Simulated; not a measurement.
# CH₃BBrFO: a spread of methods and bases

How do the results and run time of CH₃BBrFO respond when the settings are drawn wide?

Method: the settings change from run to run; program: unnamed code, Gaussian basis.

**1. The molecule**

The geometry comes from an earlier relaxation with PBE0-D4 in a triple-zeta def2 set; it is a stationary point, not always the lowest conformer.

8 atoms, charge 0, spin multiplicity 1.

Atoms are counted from 1 here; the program's logs count them from 0.

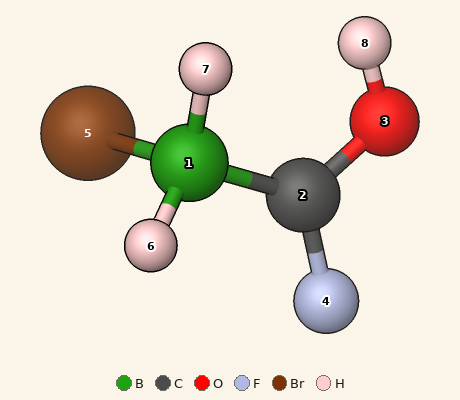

The geometry (boron green, carbon dark grey, oxygen red, fluorine light blue, bromine brown, hydrogen pink); atoms are numbered from 1 in the order of the file.

**2. HF/def2-SVP**

Options: atoms shaken by 0.03 Å, relativity set to none.

in.yaml reads:

```yaml
crystal:
  periodic: [false, false, false]
  atoms:
    - {symbol: B, position_ang: [-0.330741, 0.291722, 0.788307]}
    - {symbol: C, position_ang: [-0.105862, -0.479525, -0.607611]}
    - {symbol: O, position_ang: [0.955839, -0.860151, -1.078423]}
    - {symbol: F, position_ang: [-1.072152, -0.670064, -1.453455]}
    - {symbol: Br, position_ang: [-0.148152, 2.158637, -0.069324]}
    - {symbol: H, position_ang: [-1.453374, 0.124671, 1.232860]}
    - {symbol: H, position_ang: [0.617742, 0.064365, 1.473695]}
    - {symbol: H, position_ang: [1.648739, -0.648306, -0.441791]}
basis:
  gaussian: {orbitals: def2-SVP}
hamiltonian: {xc: {name: HF}, pseudopotentials: {relativity: none}}
output: {forces: true}
```

Started as:

```console
dft run in.yaml --threads 4 --pin off --events-out ev --progress --plain --max-ram 10444MiB
```

Output:

```text
Functional definition: HF
  name "HF"
  cite "Fock, Z. Phys. 61, 126 (1930) doi:10.1007/BF01340294"
  parent pbe
  exchange = exact_x
  correlation = 0
1007 factors; integrals over basis functions are off by at most 1.3e-3 eV
mean field evaluation 1: about -76475.1736 eV, gradient 3.3e1 eV
mean field evaluation 2: about -76475.2563 eV, gradient 3.3e1 eV
mean field evaluation 4: about -76477.7251 eV, gradient 3.6e0 eV
mean field evaluation 8: about -76477.7669 eV, gradient 2.1e-1 eV
mean field -76477.76715860 eV, -2810.5061045861 hartree, gradient 5.4e-5 eV, S^2 0.000000; 0 other end points of the search recorded, 0 dependent functions left out
the calculation of the forces begins
reference -76477.76715860 eV, -2810.5061045861 hartree; 33, 33 occupied and 70, 70 virtual orbitals, 1007 factors
Total energy: -76477.76715860 eV, -2810.5061045861 hartree
Atom 0 at    -0.330741     0.291722     0.788307 Å, force    -0.705513    -0.036276    -0.092561 eV/Å
Atom 1 at    -0.105862    -0.479525    -0.607611 Å, force    -3.749422     0.429520    -0.798044 eV/Å
Atom 2 at     0.955839    -0.860151    -1.078423 Å, force     2.581506    -0.440362    -0.029389 eV/Å
Atom 3 at    -1.072152    -0.670064    -1.453455 Å, force     1.063813     0.080372     1.166968 eV/Å
Atom 4 at    -0.148152     2.158637    -0.069324 Å, force     0.053585     0.425752     0.022616 eV/Å
Atom 5 at    -1.453374     0.124671     1.232860 Å, force     0.520352    -0.038779    -0.124518 eV/Å
Atom 6 at     0.617742     0.064365     1.473695 Å, force     0.248389    -0.100591     0.361719 eV/Å
Atom 7 at     1.648739    -0.648306    -0.441791 Å, force    -0.012710    -0.319635    -0.506793 eV/Å
Dipole moment:     0.539842    -0.783219    -0.174416 e Å
```

Wall time 0.5 s (4 threads of Intel Xeon 6975P-C, shared host).

Largest force 3.857 eV/Å, dipole 4.65 D.

**3. r2SCAN50/aug-cc-pVDZ**

Options: D4 dispersion, relativity set to none, high accuracy.

in.yaml reads:

```yaml
crystal:
  periodic: [false, false, false]
  atoms:
    - {symbol: B, position_ang: [-0.348010, 0.278760, 0.783256]}
    - {symbol: C, position_ang: [-0.138419, -0.454373, -0.587484]}
    - {symbol: O, position_ang: [0.983003, -0.861882, -1.059719]}
    - {symbol: F, position_ang: [-1.083816, -0.704096, -1.422694]}
    - {symbol: Br, position_ang: [-0.137991, 2.136386, -0.101428]}
    - {symbol: H, position_ang: [-1.446817, 0.142681, 1.231945]}
    - {symbol: H, position_ang: [0.594251, 0.068411, 1.503530]}
    - {symbol: H, position_ang: [1.670000, -0.662987, -0.403206]}
basis:
  gaussian: {orbitals: aug-cc-pVDZ}
hamiltonian: {xc: {name: r2SCAN50}, dispersion: d4, pseudopotentials: {relativity: none}}
accuracy: high
output: {forces: true}
```

Launched as before.

Output, cut to the lines that bear on the results:

```text
Functional definition: r2SCAN50
  name "r2SCAN50"
  cite "Bursch, Neugebauer, Ehlert & Grimme, J. Chem. Phys. 156, 134105 (2022) doi:10.1063/5.0086040"
  cite "Furness, Kaplan, Ning, Perdew & Sun, J. Phys. Chem. Lett. 11, 8208 (2020) doi:10.1021/acs.jpclett.0c02405"
  cite "Furness, Kaplan, Ning, Perdew & Sun, J. Phys. Chem. Lett. 11, 9248 (2020) doi:10.1021/acs.jpclett.0c03077"
  parent r2scan
[...]
3070 factors; integrals over basis functions are off by at most 4.3e-9 eV
[...]
mean field -76567.32527996 eV, -2813.7973048416 hartree, gradient 5.0e-8 eV, S^2 0.000000; 0 other end points of the search recorded, 0 dependent functions left out
[...]
reference -76567.32528238 eV, -2813.7973049304 hartree; 33, 33 occupied and 122, 122 virtual orbitals, 3070 factors
Total energy: -76567.37739241 eV, -2813.7992199385 hartree
Atom 0 at    -0.348010     0.278760     0.783256 Å, force    -0.041200     0.145641     0.063010 eV/Å
Atom 1 at    -0.138419    -0.454373    -0.587484 Å, force     0.307032    -0.369533    -0.511158 eV/Å
Atom 2 at     0.983003    -0.861882    -1.059719 Å, force    -0.251598     0.333994     0.605581 eV/Å
Atom 3 at    -1.083816    -0.704096    -1.422694 Å, force     0.351288     0.101758     0.280385 eV/Å
Atom 4 at    -0.137991     2.136386    -0.101428 Å, force    -0.002495    -0.088218     0.035838 eV/Å
Atom 5 at    -1.446817     0.142681     1.231945 Å, force     0.019927    -0.009371    -0.041252 eV/Å
Atom 6 at     0.594251     0.068411     1.503530 Å, force    -0.003843    -0.012750    -0.049483 eV/Å
Atom 7 at     1.670000    -0.662987    -0.403206 Å, force    -0.379111    -0.101521    -0.382921 eV/Å
Dipole moment:     0.425816    -0.644988    -0.136082 e Å
```

It took 8.5 s on 4 threads of Intel Xeon 6975P-C, shared host; peak memory 0.91 GiB.

Largest force 0.736 eV/Å, dipole 3.77 D.

**4. SPW92/x2c-TZVPPall**

Changes to in.yaml since step 3:

```diff
@@ -12,5 +12,4 @@
 basis:
-  gaussian: {orbitals: aug-cc-pVDZ}
-hamiltonian: {xc: {name: r2SCAN50}, dispersion: d4, pseudopotentials: {relativity: none}}
-accuracy: high
+  gaussian: {orbitals: x2c-TZVPPall}
+hamiltonian: {xc: {name: SPW92}}
 output: {forces: true}
```

The command is unchanged.

Output, cut to the lines that bear on the results:

```text
Functional definition: SPW92
  name "SPW92"
  cite "Dirac, Proc. Camb. Phil. Soc. 26, 376 (1930) doi:10.1017/S0305004100016108"
  cite "Slater, Phys. Rev. 81, 385 (1951) doi:10.1103/PhysRev.81.385"
  cite "Perdew & Wang, Phys. Rev. B 45, 13244 (1992) doi:10.1103/PhysRevB.45.13244"
[...]
1212 factors; their error is unknown
[...]
mean field -77302.77763905 eV, -2840.8246805305 hartree, gradient 2.9e-5 eV, S^2 0.000000; 0 other end points of the search recorded, 0 dependent functions left out
[...]
reference -77302.77767133 eV, -2840.8246817167 hartree; 33, 33 occupied and 181, 181 virtual orbitals, 1212 factors
Total energy: -77302.77767133 eV, -2840.8246817167 hartree
Relativity: scalar
Atom 0 at    -0.348010     0.278760     0.783256 Å, force     0.120649    -0.086981    -0.588460 eV/Å
Atom 1 at    -0.138419    -0.454373    -0.587484 Å, force    -0.107433     0.494070     0.546380 eV/Å
Atom 2 at     0.983003    -0.861882    -1.059719 Å, force    -0.285134    -0.202744    -0.492767 eV/Å
Atom 3 at    -1.083816    -0.704096    -1.422694 Å, force    -0.100134    -0.043157    -0.102854 eV/Å
Atom 4 at    -0.137991     2.136386    -0.101428 Å, force    -0.022955    -0.293701     0.038982 eV/Å
Atom 5 at    -1.446817     0.142681     1.231945 Å, force    -0.157064     0.005755     0.066022 eV/Å
Atom 6 at     0.594251     0.068411     1.503530 Å, force     0.139124    -0.009058     0.084781 eV/Å
Atom 7 at     1.670000    -0.662987    -0.403206 Å, force     0.412947     0.135817     0.447917 eV/Å
Dipole moment:     0.419492    -0.524561    -0.170794 e Å
```

Run time: 0.95 s. Hardware: 4 threads of Intel Xeon 6975P-C, shared host; peak memory 0.28 GiB.

Largest force 0.744 eV/Å, dipole 3.33 D.

**5. HSE06/6-31G**

Options: atoms shaken by 0.08 Å, a grid of angular degree 11, D3(BJ) with three-body dispersion, the search for lower states set to light.

in.yaml reads:

```yaml
crystal:
  periodic: [false, false, false]
  atoms:
    - {symbol: B, position_ang: [-0.350690, 0.257290, 0.789490]}
    - {symbol: C, position_ang: [-0.117070, -0.464410, -0.502232]}
    - {symbol: O, position_ang: [0.961687, -0.889520, -1.070385]}
    - {symbol: F, position_ang: [-1.027873, -0.609404, -1.506352]}
    - {symbol: Br, position_ang: [-0.146301, 2.055319, -0.129307]}
    - {symbol: H, position_ang: [-1.500133, 0.177796, 1.272973]}
    - {symbol: H, position_ang: [0.631660, 0.089985, 1.639312]}
    - {symbol: H, position_ang: [1.571673, -0.747201, -0.441105]}
basis:
  gaussian: {orbitals: 6-31G, final_grid: {core_spheres: 5, valence_spheres: 4, degree: 11}}
hamiltonian: {xc: {name: HSE06}, dispersion: d3bjatm}
scf: {lower_state_search: light}
output: {forces: true}
```

Launched as before.

Output, cut to the lines that bear on the results:

```text
Functional definition: HSE06
  name "HSE06"
  cite "Heyd, Scuseria & Ernzerhof, J. Chem. Phys. 118, 8207 (2003) doi:10.1063/1.1564060"
  cite "Krukau, Vydrov, Izmaylov & Scuseria, J. Chem. Phys. 125, 224106 (2006) doi:10.1063/1.2404663"
  cite "Heyd & Scuseria, J. Chem. Phys. 120, 7274 (2004) doi:10.1063/1.1668634"
  cite "Ernzerhof & Perdew, J. Chem. Phys. 109, 3313 (1998) doi:10.1063/1.476928"
  cite "Perdew, Burke & Ernzerhof, Phys. Rev. Lett. 77, 3865 (1996) doi:10.1103/PhysRevLett.77.3865"
  parent pbe
[...]
  # The whole range is PBE's own exchange, as in plane waves. The composition of these papers is wPBEh.
[...]
758 factors; integrals over basis functions are off by at most 3.7e-4 eV
88 factors; integrals over basis functions are off by at most 2.9e-7 eV
[...]
mean field -76543.94733289 eV, -2812.9381811327 hartree, gradient 2.8e-5 eV, S^2 0.000000; 0 other end points of the search recorded, 0 dependent functions left out
[...]
reference -76543.94737134 eV, -2812.9381825457 hartree; 33, 33 occupied and 38, 38 virtual orbitals, 758 factors
Total energy: -76544.05754455 eV, -2812.9422313365 hartree
Atom 0 at    -0.350690     0.257290     0.789490 Å, force    -0.028284    -0.269917     3.552059 eV/Å
Atom 1 at    -0.117070    -0.464410    -0.502232 Å, force    -2.195973    -0.534729    -3.720986 eV/Å
Atom 2 at     0.961687    -0.889520    -1.070385 Å, force    -2.316779    -0.813246    -2.267914 eV/Å
Atom 3 at    -1.027873    -0.609404    -1.506352 Å, force    -1.039890     0.113987     0.975377 eV/Å
Atom 4 at    -0.146301     2.055319    -0.129307 Å, force     0.197578     1.180619    -0.319365 eV/Å
Atom 5 at    -1.500133     0.177796     1.272973 Å, force     1.133530    -0.155736    -0.515196 eV/Å
Atom 6 at     0.631660     0.089985     1.639312 Å, force    -1.424256     0.132862    -1.353222 eV/Å
Atom 7 at     1.571673    -0.747201    -0.441105 Å, force     5.674074     0.346159     3.649246 eV/Å
Dipole moment:     0.459332    -0.488955     0.030424 e Å
```

It took 0.55 s on 4 threads of Intel Xeon 6975P-C, shared host.

Largest force 6.755 eV/Å, dipole 3.23 D.

(Continued in part 2 of 2.)
